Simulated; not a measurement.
# WH (sextet): the correlation ladder at distance W1–H2 = 2.068 Å, def2-TZVP, part 2 of 2

Gaussian basis; def2-TZVP, core rule «outside noble gas», up to 4 orbitals frozen. The steps go on from the part before.

## 7. CCSDT(Q) on UHF

Contents of in.yaml:

```yaml
crystal:
  periodic: [false, false, false]
  atoms:
    - {symbol: W, position_ang: [0.000000, 0.000000, 0.000000]}
    - {symbol: H, position_ang: [0.000000, 0.000000, 2.068000]}
basis:
  gaussian: {orbitals: def2-TZVP}
magnetization: {spin_polarized: true, initial_magnetization: 5}
correlation: {method: ccsdt_q, electrons: outside_noble_gas}
```

The run is started by

```sh
$ dft run in.yaml --threads 1 --pin off --events-out ev --progress --plain --max-ram 2816MiB --backend cpu
```

The program printed:

```text
Functional definition: HF
  name "HF"
  cite "Fock, Z. Phys. 61, 126 (1930) doi:10.1007/BF01340294"
  parent pbe
  exchange = exact_x
  correlation = 0
680 factors; integrals over basis functions are off by at most 1.9e-7 eV
mean field evaluation 1: about -1819.6432 eV, gradient 8.1e0 eV
mean field evaluation 2: about -1819.6474 eV, gradient 8.1e0 eV
mean field evaluation 4: about -1820.4723 eV, gradient 1.8e0 eV
mean field evaluation 8: about -1820.6261 eV, gradient 3.4e-1 eV
mean field evaluation 16: about -1820.6388 eV, gradient 1.2e-6 eV
mean field evaluation 32: about -1820.6191 eV, gradient 3.4e-1 eV
mean field evaluation 64: about -1819.6824 eV, gradient 8.2e-1 eV
mean field evaluation 96: about -1819.3126 eV, gradient 6.5e-1 eV
mean field evaluation 128: about -1819.2404 eV, gradient 1.2e0 eV
mean field evaluation 160: about -1817.6384 eV, gradient 9.0e-1 eV
mean field evaluation 192: about -1817.7329 eV, gradient 3.3e-2 eV
mean field evaluation 224: about -1816.8285 eV, gradient 7.0e0 eV
mean field evaluation 256: about -1817.2525 eV, gradient 5.6e-3 eV
mean field evaluation 288: about -1819.6061 eV, gradient 1.4e-3 eV
mean field evaluation 320: about -1819.2859 eV, gradient 2.4e-3 eV
mean field evaluation 352: about -1817.1816 eV, gradient 6.3e0 eV
mean field evaluation 384: about -1817.7307 eV, gradient 3.0e-1 eV
mean field evaluation 416: about -1817.7384 eV, gradient 9.1e-4 eV
mean field evaluation 448: about -1817.6347 eV, gradient 4.6e-1 eV
mean field evaluation 480: about -1816.5623 eV, gradient 7.4e0 eV
mean field evaluation 512: about -1819.6059 eV, gradient 5.3e-2 eV
mean field evaluation 544: about -1819.1775 eV, gradient 1.4e0 eV
mean field evaluation 576: about -1817.6348 eV, gradient 4.9e-1 eV
mean field evaluation 608: about -1817.7253 eV, gradient 7.1e-3 eV
mean field evaluation 640: about -1817.7189 eV, gradient 6.5e-1 eV
mean field evaluation 672: about -1817.7253 eV, gradient 2.7e-4 eV
mean field evaluation 704: about -1817.2525 eV, gradient 9.3e-4 eV
mean field -1820.63880552 eV, -66.9072420295 hartree, gradient 1.5e-6 eV, S^2 8.833503; 17 other end points of the search recorded, 0 dependent functions left out
determinant -1820.63880552 eV, -66.9072420295 hartree, with singles and doubles -1823.32376109 eV, -67.0059123270 hartree
determinant -1819.60605088 eV, -66.8692889964 hartree, with singles and doubles -1821.99992931 eV, -66.9572624064 hartree
determinant -1819.28592262 eV, -66.8575245000 hartree, with singles and doubles -1821.70426771 eV, -66.9463970427 hartree
determinant -1818.78304425 eV, -66.8390440606 hartree, with singles and doubles -1821.26324243 eV, -66.9301896629 hartree
determinant -1817.73844882 eV, -66.8006558868 hartree, with singles and doubles -1819.99954087 eV, -66.8837494869 hartree
determinant -1817.73293128 eV, -66.8004531208 hartree, with singles and doubles -1819.99953629 eV, -66.8837493188 hartree
determinant -1817.72529947 eV, -66.8001726570 hartree, with singles and doubles -1819.99818370 eV, -66.8836996119 hartree
determinant -1817.64944970 eV, -66.7973852293 hartree, with singles and doubles -1819.95824216 eV, -66.8822317874 hartree
determinant -1817.25252969 eV, -66.7827986880 hartree, with singles and doubles -1819.37657991 eV, -66.8608560940 hartree
4 core orbitals not correlated: weight in the atoms' cores, before any rotation towards them, 0.999 or more for the frozen orbitals, at most 0.000 for the correlated occupied ones
reference -1820.63880552 eV, -66.9072420295 hartree; 6, 1 occupied and 36, 41 virtual orbitals, 680 factors
second order -2.18810607 eV of doubles, -0.00000000 eV of singles
cycle   1  -2.48876792 eV  change   -3.0e-1 eV  update   6.5e-2
cycle   2  -2.66817895 eV  change   -1.8e-1 eV  update   3.6e-2
cycle   3  -2.75754051 eV  change   -8.9e-2 eV  update   2.5e-2
cycle   4  -2.76952322 eV  change   -1.2e-2 eV  update   1.2e-2
cycle   5  -2.77584231 eV  change   -6.3e-3 eV  update   6.1e-3
cycle   6  -2.78020863 eV  change   -4.4e-3 eV  update   3.6e-3
cycle   7  -2.78125968 eV  change   -1.1e-3 eV  update   2.2e-3
cycle   8  -2.78284386 eV  change   -1.6e-3 eV  update   1.4e-3
cycle   9  -2.78358751 eV  change   -7.4e-4 eV  update   8.4e-4
cycle  10  -2.78351066 eV  change    7.7e-5 eV  update   4.6e-4
cycle  11  -2.78363944 eV  change   -1.3e-4 eV  update   2.6e-4
cycle  12  -2.78373418 eV  change   -9.5e-5 eV  update   1.3e-4
cycle  13  -2.78378878 eV  change   -5.5e-5 eV  update   6.8e-5
cycle  14  -2.78375325 eV  change    3.6e-5 eV  update   3.6e-5
cycle  15  -2.78372269 eV  change    3.1e-5 eV  update   1.6e-5
cycle  16  -2.78371750 eV  change    5.2e-6 eV  update   8.1e-6
cycle  17  -2.78372360 eV  change   -6.1e-6 eV  update   4.5e-6
cycle  18  -2.78372636 eV  change   -2.8e-6 eV  update   2.4e-6
cycle  19  -2.78372688 eV  change   -5.2e-7 eV  update   1.4e-6
cycle  20  -2.78372542 eV  change    1.5e-6 eV  update   9.1e-7
cycle  21  -2.78372472 eV  change    6.9e-7 eV  update   5.4e-7
cycle  22  -2.78372461 eV  change    1.1e-7 eV  update   3.2e-7
perturbative correction -0.00316226 eV, -0.0001162110 hartree
Total energy: -1823.42569239 eV, -67.0096582332 hartree
```

It took 19 s on 1 thread of AMD EPYC 7R13, shared host; peak memory 0.26 GiB.

From the report: ⟨S²⟩ of the determinant 8.834 (pure sextet: 8.75); correlation -2.7869 eV; T1 0.039; largest double amplitude 0.06.

## 8. CASSCF and MRCISD+Q, 7 electrons in 7 orbitals

Contents of in.yaml:

```yaml
crystal:
  periodic: [false, false, false]
  atoms:
    - {symbol: W, position_ang: [0.000000, 0.000000, 0.000000]}
    - {symbol: H, position_ang: [0.000000, 0.000000, 2.068000]}
basis:
  gaussian: {orbitals: def2-TZVP}
magnetization: {spin_polarized: false, initial_magnetization: 5}
correlation: {method: fic_mrcisd_q, electrons: outside_noble_gas, active_space: {window: {electrons: 7, orbitals: 7}, shells: [{species: H, l: s, shell: 1}, {species: W, l: s, shell: 6}, {species: W, l: d, shell: 5}]}}
```

The command is unchanged.

The program printed:

```text
Functional definition: HF
  name "HF"
  cite "Fock, Z. Phys. 61, 126 (1930) doi:10.1007/BF01340294"
  parent pbe
  exchange = exact_x
  correlation = 0
680 factors; integrals over basis functions are off by at most 1.9e-7 eV
mean field evaluation 1: about -1819.1106 eV, gradient 9.4e0 eV
mean field evaluation 2: about -1819.1143 eV, gradient 9.4e0 eV
mean field evaluation 4: about -1820.3504 eV, gradient 1.8e0 eV
mean field evaluation 8: about -1820.4118 eV, gradient 3.1e-1 eV
mean field evaluation 16: about -1819.4621 eV, gradient 8.9e-1 eV
mean field evaluation 32: about -1819.5471 eV, gradient 8.0e-1 eV
mean field evaluation 64: about -1820.2877 eV, gradient 1.9e0 eV
mean field -1820.41286941 eV, -66.8989390308 hartree, gradient 9.7e-6 eV, S^2 8.750000; 12 other end points of the search recorded, 0 dependent functions left out
reference -1820.41286941 eV, -66.8989390308 hartree; 10, 5 occupied and 36, 41 virtual orbitals, 680 factors
state -1821.01523519 eV, -66.9210755647 hartree
contracted CI cycle   1: correlation 0.00000000 eV, 0.0000000000 hartree, residual 1.14e1 eV
contracted CI cycle   2: correlation -2.09543224 eV, -0.0770057145 hartree, residual 1.66e0 eV
contracted CI cycle   3: correlation -2.15663714 eV, -0.0792549531 hartree, residual 5.83e-1 eV
contracted CI cycle   4: correlation -2.16698936 eV, -0.0796353902 hartree, residual 2.55e-1 eV
contracted CI cycle   5: correlation -2.16866551 eV, -0.0796969877 hartree, residual 1.15e-1 eV
contracted CI cycle   6: correlation -2.16899198 eV, -0.0797089851 hartree, residual 4.83e-2 eV
contracted CI cycle   7: correlation -2.16904280 eV, -0.0797108525 hartree, residual 1.82e-2 eV
contracted CI cycle   8: correlation -2.16905164 eV, -0.0797111775 hartree, residual 7.15e-3 eV
contracted CI cycle   9: correlation -2.16905287 eV, -0.0797112228 hartree, residual 2.56e-3 eV
contracted CI cycle  10: correlation -2.16905303 eV, -0.0797112285 hartree, residual 8.95e-4 eV
state -1821.01523519 eV, -66.9210755647 hartree; corrected -1823.29034330 eV, -67.0046842459 hartree
Total energy: -1823.29034330 eV, -67.0046842459 hartree
Checks for a lower state left out: starts, orbital_swaps
```

Run time: 5.5 s. Hardware: 1 thread of AMD EPYC 7R13, shared host.

From the report: 19 determinants; active occupations 1.94, 1.00, 1.00, 1.00, 1.00, 1.00, 0.06.

## 9. CASSCF and NEVPT2, 7 electrons in 7 orbitals

Contents of in.yaml:

```yaml
crystal:
  periodic: [false, false, false]
  atoms:
    - {symbol: W, position_ang: [0.000000, 0.000000, 0.000000]}
    - {symbol: H, position_ang: [0.000000, 0.000000, 2.068000]}
basis:
  gaussian: {orbitals: def2-TZVP}
magnetization: {spin_polarized: false, initial_magnetization: 5}
correlation: {method: sc_nevpt2, electrons: outside_noble_gas, active_space: {window: {electrons: 7, orbitals: 7}, shells: [{species: H, l: s, shell: 1}, {species: W, l: s, shell: 6}, {species: W, l: d, shell: 5}]}}
```

The command is unchanged.

The program printed:

```text
Functional definition: HF
  name "HF"
  cite "Fock, Z. Phys. 61, 126 (1930) doi:10.1007/BF01340294"
  parent pbe
  exchange = exact_x
  correlation = 0
680 factors; integrals over basis functions are off by at most 1.9e-7 eV
mean field evaluation 1: about -1819.1106 eV, gradient 9.4e0 eV
mean field evaluation 2: about -1819.1143 eV, gradient 9.4e0 eV
mean field evaluation 4: about -1820.3504 eV, gradient 1.8e0 eV
mean field evaluation 8: about -1820.4118 eV, gradient 3.1e-1 eV
mean field evaluation 16: about -1819.4621 eV, gradient 8.9e-1 eV
mean field evaluation 32: about -1819.5471 eV, gradient 8.0e-1 eV
mean field evaluation 64: about -1820.2877 eV, gradient 1.9e0 eV
mean field -1820.41286941 eV, -66.8989390308 hartree, gradient 9.7e-6 eV, S^2 8.750000; 12 other end points of the search recorded, 0 dependent functions left out
reference -1820.41286941 eV, -66.8989390308 hartree; 10, 5 occupied and 36, 41 virtual orbitals, 680 factors
state -1821.01523519 eV, -66.9210755647 hartree
state -1821.01523519 eV, -66.9210755647 hartree; corrected -1822.61982247 eV, -66.9800430595 hartree
Total energy: -1822.61982247 eV, -66.9800430595 hartree
Checks for a lower state left out: starts, orbital_swaps
```

Run time: 1.4 s. Hardware: 1 thread of AMD EPYC 7R13, shared host.

From the report: 19 determinants; active occupations 1.94, 1.00, 1.00, 1.00, 1.00, 1.00, 0.06.

## 10. Full CI

Contents of in.yaml:

```yaml
crystal:
  periodic: [false, false, false]
  atoms:
    - {symbol: W, position_ang: [0.000000, 0.000000, 0.000000]}
    - {symbol: H, position_ang: [0.000000, 0.000000, 2.068000]}
basis:
  gaussian: {orbitals: def2-TZVP}
magnetization: {spin_polarized: false, initial_magnetization: 5}
correlation: {method: fci, electrons: outside_noble_gas}
```

The run is started by

```sh
$ dft run in.yaml --threads 2 --pin off --events-out ev --progress --plain --max-ram 16896MiB --backend cuda --devices 0, --max-vram 18GiB
```

The program printed:

```text
Functional definition: HF
  name "HF"
  cite "Fock, Z. Phys. 61, 126 (1930) doi:10.1007/BF01340294"
  parent pbe
  exchange = exact_x
  correlation = 0
680 factors; integrals over basis functions are off by at most 1.9e-7 eV
mean field evaluation 1: about -1819.1106 eV, gradient 9.4e0 eV
mean field evaluation 2: about -1819.1143 eV, gradient 9.4e0 eV
mean field evaluation 4: about -1820.3504 eV, gradient 1.8e0 eV
mean field evaluation 8: about -1820.4118 eV, gradient 3.1e-1 eV
mean field evaluation 16: about -1819.4621 eV, gradient 8.9e-1 eV
mean field evaluation 32: about -1819.5471 eV, gradient 8.0e-1 eV
mean field evaluation 64: about -1820.2883 eV, gradient 1.8e0 eV
mean field -1820.41286941 eV, -66.8989390308 hartree, gradient 9.7e-6 eV, S^2 8.750000; 12 other end points of the search recorded, 0 dependent functions left out
mean field evaluation 96: about -1819.6432 eV, gradient 8.1e0 eV
mean field evaluation 128: about -1819.7273 eV, gradient 5.7e0 eV
mean field evaluation 160: about -1819.6101 eV, gradient 7.3e-2 eV
determinant -1820.41286941 eV, -66.8989390308 hartree, with singles and doubles -1823.20892761 eV, -67.0016922744 hartree
determinant -1819.47215719 eV, -66.8643684941 hartree, with singles and doubles -1821.89259621 eV, -66.9533179875 hartree
determinant -1819.14461096 eV, -66.8523313924 hartree, with singles and doubles -1821.59702443 eV, -66.9424559248 hartree
4 core orbitals not correlated: weight in the atoms' cores, before any rotation towards them, 1.000 or more for the frozen orbitals, at most 0.000 for the correlated occupied ones
reference -1820.41286941 eV, -66.8989390308 hartree; 6, 1 occupied and 36, 41 virtual orbitals, 680 factors
Error: with vectors over 55135192 determinants and the model space of their search the run needs 17.22 GiB of the host's memory, and 16.50 GiB are given; the device can't take them either
refused for memory
```

Wall time 13 s (1 × H100 (card shared with other runs) with 2 threads of AMD EPYC 7R13, shared host); peak host memory 1.2 GiB.

The run was refused for memory; it gives no energy for the table.

## 11. Natural occupations

Natural occupations of the CASSCF valence state about the gap (report; correlated orbitals 1 to 7): 1.937, 1.000, 1.000, 1.000, 1.000, 0.999, 0.064. The count of effectively unpaired electrons, Σ n²(2 − n)², is 5.03; a single determinant of this spin has 5.

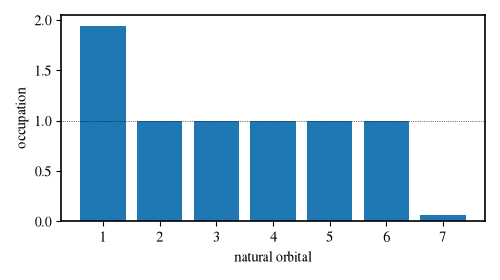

Natural occupations of the CASSCF valence state.

## 12. All levels against the top one

No level here is safe as a reference; RCCSDT(Q) serves as a yardstick only. Rows without a time come out of other runs: HF, MP2 and CCSD of CCSD(T), CCSDT of CCSDT(Q), CASSCF and MRCISD of the multireference runs. The times of RCCSD(T), UCCSD(T) include forces.

Differences are taken before rounding.

| method | energy from the lowest RHF (meV) | from RCCSDT(Q) (meV) | time |
| --- | --- | --- | --- |
| RHF | 0.0 | +2902.4 |  |
| UHF | -225.9 | +2676.4 |  |
| RMP2 | -2250.2 | +652.1 |  |
| UMP2 | -2414.0 | +488.3 |  |
| CISD | -2680.9 | +221.5 | 4.1 s |
| RCCSD | -2802.4 | +100.0 |  |
| UCCSD | -2917.7 | -15.3 |  |
| RCCSD(T) | -2877.7 | +24.7 | 6.5 s |
| UCCSD(T) | -2987.4 | -85.0 | 8.5 s |
| RCCSDT | -2899.2 | +3.2 |  |
| UCCSDT | -3009.7 | -107.3 |  |
| RCCSDT(Q) | -2902.4 | 0 | 15 s |
| UCCSDT(Q) | -3012.8 | -110.5 | 19 s |
| CASSCF valence | -602.4 | +2300.0 |  |
| NEVPT2 valence | -2207.0 | +695.4 | 1.4 s |
| MRCISD valence | -2771.4 | +130.9 |  |
| MRCISD+Q valence | -2877.5 | +24.9 | 5.5 s |

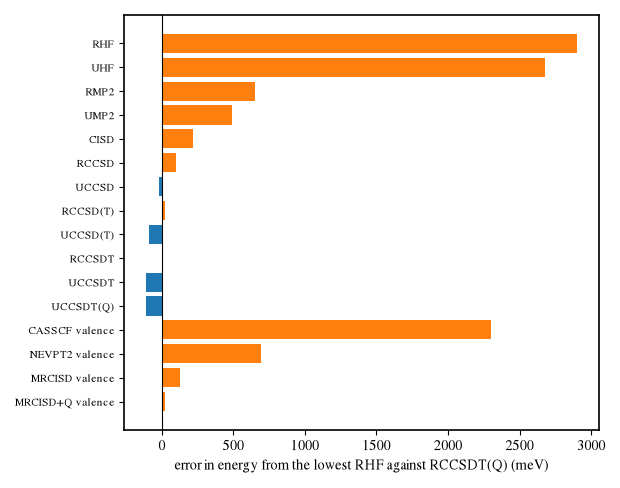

Deviations from RCCSDT(Q), method by method.

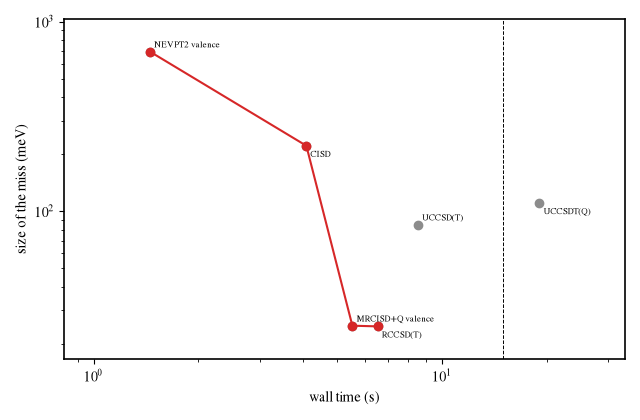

Miss against cost. Red marks the levels that no quicker level drawn beats (of those quicker than the yardstick), and the dashed line is the time of RCCSDT(Q). Times are from a shared host.

## 13. Outcome

What follows sums up all 2 parts.

```
                       quantity       value
 RCCSDT(Q) below the RHF energy  -2.9024 eV
            RMP2 from RCCSDT(Q)  +652.1 meV
            UMP2 from RCCSDT(Q)  +488.3 meV
           RCCSD from RCCSDT(Q)  +100.0 meV
        RCCSD(T) from RCCSDT(Q)   +24.7 meV
        UCCSD(T) from RCCSDT(Q)   -85.0 meV
       UCCSDT(Q) from RCCSDT(Q)  -110.5 meV
  NEVPT2 valence from RCCSDT(Q)  +695.4 meV
MRCISD+Q valence from RCCSDT(Q)   +24.9 meV
                  T1 diagnostic       0.056
 effectively unpaired electrons        5.03
```

RCCSD(T) misses by +24.7 meV, 0.9 % of the correlation energy. CCSD(T) misses by +24.7 meV on the restricted determinant and by -85.0 meV on the unrestricted one; the two need not hold the same state or core. The occupations are near whole numbers, but T1 = 0.056 shows that the orbitals relax strongly. Warnings: large T1 diagnostic.
